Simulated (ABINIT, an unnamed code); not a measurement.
# Converging GW for BaMg2Sb2 (P-3m1) in ABINIT

Aim: raise bands and screening cutoff together for BaMg2Sb2 (P-3m1) and follow gap and time.

Program: ABINIT 10.8.3. Level of theory: LDA and many-body steps on it, plane waves. Results are calculated unless marked as measured.

### 1. The structure

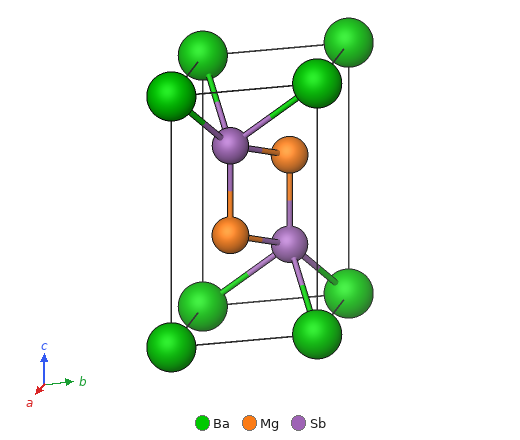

Start, viewed slightly off an axis; barium green, magnesium orange, antimony purple. Bonds to atoms that aren't drawn are left out. Some periodic images of atoms are drawn too.

The cell and positions come from the Crystallography Open Database and are kept as given unless a step says otherwise. Spin-orbit coupling is left out unless a step names it.

### 2. Empty states on the mesh, 3×3×1 mesh, 325 bands

This step: ABINIT 10.8.3; DFT, LDA, plane waves, norm-conserving pseudopotentials.

The sums over transitions need many empty states on a uniform mesh; this step solves for them.

The input, run.abi:

```
acell 3*1.0 Angstrom
rprim 
  4.770000000028 -0.000000000006 0.000000000000
  -2.385000000008 4.130941176079 0.000000000000
  0.000000000000 0.000000000000 8.100000000000
ntypat 3
znucl 56 12 51
natom 5
typat 1 2 2 3 3
xred 
  0.000000000000 0.000000000000 0.000000000000
  0.333333333333 0.666666666667 0.624700000000
  0.666666666667 0.333333333333 0.375300000000
  0.333333333333 0.666666666667 0.268000000000
  0.666666666667 0.333333333333 0.732000000000
pp_dirpath "pseudos"
pseudos "Ba.upf, Mg.upf, Sb.upf"
ecut 40
ngkpt 3 3 1
nshiftk 1
shiftk 0 0 0
kptopt 1
chksymbreak 0
iscf -2
irdden 1
istwfk *1
nband 325
nbdbuf 28
tolwfr 1e-09
nstep 60
prtvol 0
indata_prefix "in"
outdata_prefix "out"
tmpdata_prefix "tmp"
```

Started as:

```bash
> OMP_NUM_THREADS=1 mpirun -n 4 abinit run.abi > log
```

Numbers of over 12 decimals in the logs are rounded to 6 here.

What it wrote:

```text
.Version 10.8.3 of ABINIT. v10.8.2 released Aug 2026.

 Symmetries : space group P-3 m 1 (#164); Bravais hP (primitive hexag.)
[... echo of the input left out ...]
== DATASET  1 ==================================================================
-   mpi_nproc: 4, omp_nthreads: 1 (-1 if OMP is not activated)
-    --> not optimal distribution: autoparal keyword recommended in input file <--

--- !DatasetInfo
iteration_state: {dtset: 1, }
dimensions: {natom: 5, nkpt: 3, mband: 325, nsppol: 1, nspinor: 1, nspden: 1, mpw: 13038, }
cutoff_energies: {ecut:  40.0, pawecutdg:  -1.0, }
[...]
2.86371    2.86371    2.86701    2.89128    2.89128    2.89537    2.89612    2.89612
   2.90083    2.91058    2.91058    2.92500    2.93420    2.93421    2.94875    2.94878
   2.95653    2.96221    2.96225    3.00493    3.00801
 prteigrs : prtvol=0 or 1, do not print more k-points.

== END DATASET(S) ==============================================================
================================================================================

 -outvars: echo values of variables after computation  --------
            nband         325
             nkpt           3
          spgroup         164
 [... the other variables as echoed above ...]

 Calculation completed.
```

Wall time 5 min (4 MPI ranks of Intel Xeon Platinum 8488C (Sapphire Rapids), shared host); peak memory 0.63 GiB.

Numbers from this step:

```
gap                                                           : 1.039 eV
k of the valence top                                          : 0, 0, 0
k of the conduction bottom                                    : 0.3333, 0, 0
least direct gap                                              : 1.421 eV
k points computed                                             : 3
lowest point of the top converged band, above the valence top : 71.9189 eV
```

On this mesh the gap is 1.039 eV.

The density comes from a self-consistent run that is not shown.

### 3. Screening, 3×3×1 mesh, 70 bands, screening to 62.6 eV

The RPA dielectric matrix is built and inverted for each q.

This step: RPA screening on LDA, plane waves, norm-conserving pseudopotentials.

run.abi: that of step 2 with these lines changed.

```diff
@@ -23,10 +23,11 @@
 chksymbreak 0
-iscf -2
-irdden 1
 istwfk *1
-nband 325
-nbdbuf 28
-tolwfr 1e-09
-nstep 60
-prtvol 0
+occopt 1
+irdwfk 1
+optdriver 3
+nband 70
+ecuteps 2.3
+inclvkb 2
+awtr 1
+symchi 1
 indata_prefix "in"
```

What it wrote:

```text
.Version 10.8.3 of ABINIT. v10.8.2 released Aug 2026.

 Symmetries : space group P-3 m 1 (#164); Bravais hP (primitive hexag.)
[... echo of the input left out ...]
== DATASET  1 ==================================================================
-   mpi_nproc: 4, omp_nthreads: 1 (-1 if OMP is not activated)

--- !DatasetInfo
iteration_state: {dtset: 1, }
dimensions: {natom: 5, nkpt: 3, mband: 70, nsppol: 1, nspinor: 1, nspden: 1, mpw: 13038, }
cutoff_energies: {ecut:  40.0, pawecutdg:  -1.0, }
electrons: {nelect:   7.60000000E+01, charge:   0.00000000E+00, occopt:   1.00000000E+00, tsmear:   1.00000000E-02, }

 SCREENING: Calculation of the susceptibility and dielectric matrices

 Based on a program developped by R.W. Godby, V. Olevano, G. Onida, and L. Reining.
 Incorporated in ABINIT by V. Olevano, G.-M. Rignanese, and M. Torrent.
.Using double precision arithmetic ; gwpc =  8

[... cell and pseudopotentials left out ...]
--------------------------------------------------------------------------------

 ==== K-mesh for the wavefunctions ====
 Number of points in the irreducible wedge :     3
[... list of points left out ...]
 Together with 12 symmetry operations and time-reversal symmetry
 yields     9 points in the full Brillouin Zone.

 ==== Q-mesh for the screening function ====
 Number of points in the irreducible wedge :     3
[... list of points left out ...]
 Together with 12 symmetry operations and time-reversal symmetry
 yields     9 points in the full Brillouin Zone.

 setmesh: FFT mesh size selected  =    27x   27x   54
          total number of points  =        39366

 vcoul_init : cutoff-mode = AUXILIARY_FUNCTION
 q-points for optical limit:   1
     1)      0.000010    0.000020    0.000030

- screening: taking advantage of time-reversal symmetry
- Maximum band index for partially occupied states nbvw = 38
- Remaining bands to be divided among processors   nbcw = 32
- Number of bands treated by each node ~8

 Number of electrons calculated from density =   76.0000; Expected =   76.0000
 average of density, n =  0.070561
 r_s =    1.5012
 omega_plasma =   25.6235 [eV]

 calculating chi0 at frequencies [eV] :
  1    0.000000E+00    0.000000E+00
  2    0.000000E+00    2.562347E+01

--------------------------------------------------------------------------------
  q-point number  1        q = ( 0.000000, 0.000000, 0.000000) [r.l.u.]
--------------------------------------------------------------------------------
[... chi0 elements left out ...]
 For q-point:  0.000010 0.000020 0.000030
  dielectric constant =  18.5153
  dielectric constant without local fields =  20.9728

  Average fulfillment of the sum rule on Im[epsilon] for q-point    1 :     22.04  [%]
[... wings left out ...]
  q-point number  2        q = ( 0.333333, 0.000000, 0.000000) [r.l.u.]
--------------------------------------------------------------------------------
[... chi0 elements left out ...]
  Average fulfillment of the sum rule on Im[epsilon] for q-point    2 :     26.01  [%]

 [... 1 further q-points ...]
```

Run time: 14 s. Hardware: 4 MPI ranks; peak memory 1.1 GiB.

This step gave:

* ε∞ with local fields, on this mesh, along the program's q direction: 18.52
* the same without local fields: 20.97
* plasma frequency: 25.62 eV
* plane waves in the screening matrix: 161

Local fields lower ε∞ by 12 %. On a Γ-centred mesh this coarse the value itself is usually too large, while a short band sum pulls it down.

### 4. 70 bands, 62.6 eV

The self-energy is evaluated for the states that the input lists, and the levels follow from it, in one-shot runs by the linearised quasiparticle equation.

This step: G0W0 on LDA, plane waves, norm-conserving pseudopotentials.

run.abi: that of step 3 with these lines changed.

```diff
@@ -26,8 +26,17 @@
 irdwfk 1
-optdriver 3
+optdriver 4
 nband 70
+gwcalctyp 0
+ecutsigx 40
+symsigma 1
+nkptgw 2
+kptgw 
+  0.0000000000 0.0000000000 0.0000000000
+  0.3333333333 0.0000000000 0.0000000000
+bdgw 
+  37 40
+  37 40
 ecuteps 2.3
-inclvkb 2
-awtr 1
-symchi 1
+irdscr 1
+ppmodel 1
 indata_prefix "in"
```

What it wrote:

```text
.Version 10.8.3 of ABINIT. v10.8.2 released Aug 2026.

 Symmetries : space group P-3 m 1 (#164); Bravais hP (primitive hexag.)
[... echo of the input left out ...]
== DATASET  1 ==================================================================
-   mpi_nproc: 4, omp_nthreads: 1 (-1 if OMP is not activated)

--- !DatasetInfo
iteration_state: {dtset: 1, }
dimensions: {natom: 5, nkpt: 3, mband: 70, nsppol: 1, nspinor: 1, nspden: 1, mpw: 13038, }
cutoff_energies: {ecut:  40.0, pawecutdg:  -1.0, }
electrons: {nelect:   7.60000000E+01, charge:   0.00000000E+00, occopt:   1.00000000E+00, tsmear:   1.00000000E-02, }

 SIGMA: Calculation of the GW corrections

 Based on a program developped by R.W. Godby, V. Olevano, G. Onida, and L. Reining.
 Incorporated in ABINIT by V. Olevano, G.-M. Rignanese, and M. Torrent.
.Using double precision arithmetic ; gwpc =  8

[... cell and pseudopotentials left out ...]
--------------------------------------------------------------------------------

 ==== K-mesh for the wavefunctions ====
 Number of points in the irreducible wedge :     3
[... list of points left out ...]
 Together with 12 symmetry operations and time-reversal symmetry
 yields     9 points in the full Brillouin Zone.

 ==== Q-mesh for screening function ====
 Number of points in the irreducible wedge :     3
[... list of points left out ...]
 Together with 12 symmetry operations and time-reversal symmetry
 yields     9 points in the full Brillouin Zone.

 vcoul_init : cutoff-mode = AUXILIARY_FUNCTION
 q-points for optical limit:   1
     1)      0.000010    0.000020    0.000030
 setmesh: FFT mesh size selected  =    45x   45x   90
          total number of points  =       182250

 Number of electrons calculated from density =   76.0000; Expected =   76.0000
 average of density, n =  0.070561
 r_s =    1.5012
 omega_plasma =   25.6235 [eV]

 === KS Band Gaps ===
  >>>> For spin  1
   Minimum direct gap =   1.4211 [eV], located at k-point      :   0.0000  0.0000  0.0000
   Fundamental gap    =   1.0391 [eV], Top of valence bands at :   0.0000  0.0000  0.0000
                                       Bottom of conduction at :   0.3333  0.0000  0.0000
 SIGMA fundamental parameters:
 PLASMON POLE MODEL  1
 number of plane-waves for SigmaX                12973
 number of plane-waves for SigmaC and W            161
 number of plane-waves for wavefunctions         12973
 number of bands                                    70
 number of independent spin polarizations            1
 number of spinorial components                      1
 number of k-points in IBZ                           3
 number of q-points in IBZ                           3
 number of symmetry operations                      12
 number of k-points in BZ                            9
 number of q-points in BZ                            9
 number of frequencies for dSigma/dE                 9
 frequency step for dSigma/dE [eV]                0.25
 number of omega for Sigma on real axis              0
 max omega for Sigma on real axis  [eV]           0.00
 zcut for avoiding poles [eV]                     0.10

 EPSILON^-1 parameters (SCR file):
 dimension of the eps^-1 matrix on file            161
 dimension of the eps^-1 matrix used               161
 number of plane-waves for wavefunctions         12973
 number of bands                                    70
 number of q-points in IBZ                           3
 number of frequencies                               2
 number of real frequencies                          1
 number of imag frequencies                          1

 matrix elements of self-energy operator (all in [eV])

 Perturbative Calculation

--- !SelfEnergy_ee
iteration_state: {dtset: 1, }
kpoint     : [   0.000,    0.000,    0.000, ]
spin       : 1
KS_gap     :    1.421
QP_gap     :    1.943
Delta_QP_KS:    0.522
data: !SigmaeeData |
     Band     E0 <VxcDFT>   SigX SigC(E0)      Z dSigC/dE  Sig(E)    E-E0       E
       37   4.954 -11.883 -13.181   2.099   0.787  -0.270 -11.253   0.630   5.584
       38   4.954 -11.883 -13.181   2.099   0.787  -0.270 -11.253   0.630   5.584
       39   6.375 -10.029  -5.517  -3.064   0.796  -0.257  -8.877   1.152   7.527
       40   6.419  -9.957  -5.921  -2.737   0.792  -0.263  -8.928   1.029   7.448

--- !SelfEnergy_ee
iteration_state: {dtset: 1, }
kpoint     : [   0.333,    0.000,    0.000, ]
spin       : 1
KS_gap     :    1.883
QP_gap     :    2.235
Delta_QP_KS:    0.353
data: !SigmaeeData |
     Band     E0 <VxcDFT>   SigX SigC(E0)      Z dSigC/dE  Sig(E)    E-E0       E
       37   3.944 -11.038 -12.564   2.148   0.779  -0.283 -10.553   0.485   4.429
       38   4.111 -11.238 -12.686   2.106   0.781  -0.281 -10.724   0.514   4.624
       39   5.993  -8.679  -4.751  -2.840   0.797  -0.255  -7.812   0.867   6.860
       40   7.510  -9.483  -4.982  -3.114   0.794  -0.260  -8.382   1.101   8.611

== END DATASET(S) ==============================================================
================================================================================

 -outvars: echo values of variables after computation  --------
           etotal      0.0000000000E+00
            nband          70
             nkpt           3
          spgroup         164
 [... the other variables as echoed above ...]

 Calculation completed.
```

Wall time 6.4 s (4 MPI ranks); peak memory 1 GiB; 25 s of CPU time.

This step gave:

| Property | Result |
| --- | --- |
| G0W0 gap on the points computed | 1.276 eV |
| starting gap on the mesh | 1.039 eV |
| k of the valence top | 0, 0, 0 |
| k of the conduction bottom | 0.3333, 0, 0 |
| Z at the valence top | 0.787 |
| Z at the conduction bottom | 0.797 |
| least direct G0W0 gap on the computed points | 1.864 eV |

The gap on the mesh goes from 1.04 eV to 1.28 eV, a correction of +0.24 eV.

### 5. Screening, 3×3×1 mesh, 143 bands, screening to 114.3 eV

This step: RPA screening on LDA, plane waves, norm-conserving pseudopotentials.

run.abi: that of step 4 with these lines changed.

```diff
@@ -26,17 +26,8 @@
 irdwfk 1
-optdriver 4
-nband 70
-gwcalctyp 0
-ecutsigx 40
-symsigma 1
-nkptgw 2
-kptgw 
-  0.0000000000 0.0000000000 0.0000000000
-  0.3333333333 0.0000000000 0.0000000000
-bdgw 
-  37 40
-  37 40
-ecuteps 2.3
-irdscr 1
-ppmodel 1
+optdriver 3
+nband 143
+ecuteps 4.2
+inclvkb 2
+awtr 1
+symchi 1
 indata_prefix "in"
```

What it wrote:

```text
.Version 10.8.3 of ABINIT. v10.8.2 released Aug 2026.

 Symmetries : space group P-3 m 1 (#164); Bravais hP (primitive hexag.)
[... echo of the input left out ...]
== DATASET  1 ==================================================================
-   mpi_nproc: 4, omp_nthreads: 1 (-1 if OMP is not activated)

--- !DatasetInfo
iteration_state: {dtset: 1, }
dimensions: {natom: 5, nkpt: 3, mband: 143, nsppol: 1, nspinor: 1, nspden: 1, mpw: 13038, }
cutoff_energies: {ecut:  40.0, pawecutdg:  -1.0, }
electrons: {nelect:   7.60000000E+01, charge:   0.00000000E+00, occopt:   1.00000000E+00, tsmear:   1.00000000E-02, }

 SCREENING: Calculation of the susceptibility and dielectric matrices

 Based on a program developped by R.W. Godby, V. Olevano, G. Onida, and L. Reining.
 Incorporated in ABINIT by V. Olevano, G.-M. Rignanese, and M. Torrent.
.Using double precision arithmetic ; gwpc =  8

[... cell and pseudopotentials left out ...]
--------------------------------------------------------------------------------

 ==== K-mesh for the wavefunctions ====
 Number of points in the irreducible wedge :     3
[... list of points left out ...]
 Together with 12 symmetry operations and time-reversal symmetry
 yields     9 points in the full Brillouin Zone.

 ==== Q-mesh for the screening function ====
 Number of points in the irreducible wedge :     3
[... list of points left out ...]
 Together with 12 symmetry operations and time-reversal symmetry
 yields     9 points in the full Brillouin Zone.

 setmesh: FFT mesh size selected  =    30x   30x   60
          total number of points  =        54000

 vcoul_init : cutoff-mode = AUXILIARY_FUNCTION
 q-points for optical limit:   1
     1)      0.000010    0.000020    0.000030

- screening: taking advantage of time-reversal symmetry
- Maximum band index for partially occupied states nbvw = 38
- Remaining bands to be divided among processors   nbcw = 105
- Number of bands treated by each node ~26

 Number of electrons calculated from density =   76.0000; Expected =   76.0000
 average of density, n =  0.070561
 r_s =    1.5012
 omega_plasma =   25.6235 [eV]

 calculating chi0 at frequencies [eV] :
  1    0.000000E+00    0.000000E+00
  2    0.000000E+00    2.562347E+01

--------------------------------------------------------------------------------
  q-point number  1        q = ( 0.000000, 0.000000, 0.000000) [r.l.u.]
--------------------------------------------------------------------------------
[... chi0 elements left out ...]
 For q-point:  0.000010 0.000020 0.000030
  dielectric constant =  18.6047
  dielectric constant without local fields =  21.0173

  Average fulfillment of the sum rule on Im[epsilon] for q-point    1 :     41.01  [%]
[... wings left out ...]
  q-point number  2        q = ( 0.333333, 0.000000, 0.000000) [r.l.u.]
--------------------------------------------------------------------------------
[... chi0 elements left out ...]
  Average fulfillment of the sum rule on Im[epsilon] for q-point    2 :     43.76  [%]

 [... 1 further q-points ...]
```

Elapsed: 41 s, on 4 MPI ranks; peak memory 1.4 GiB.

This step gave:

```
ε∞ with local fields, on this mesh, along the program's q direction : 18.60
the same without local fields                                       : 21.02
plasma frequency                                                    : 25.62 eV
plane waves in the screening matrix                                 : 405
```

(Part 1 of 2 ends here.)

[Paths, hosts, dates, memory and timing lines, banners, echoed tables and standing remarks are left out of the program output.]

[Logs are printed without paths, hosts, clocks, repeated set-up lines and the standing remarks that a program may print on its own settings, such as how far it seeks lower states.]

[Runs of the session that timed out or met a known fault of the program may be left out.]

[Hosts, paths, dates, database ids (printed as entryN), source tags and the programs' standing remarks are cut or masked in the printed files.]

[G0W0 gaps are taken among the corrected bands and points alone; a level outside them can change the order at an edge.]

[Where the unnamed code stands beside ABINIT at settings called matched, ABINIT's density can come from a denser mesh and the files from another edition; pairs whose starting gaps differed by over 0.03 eV were left out, so agreement reads better than it is.]
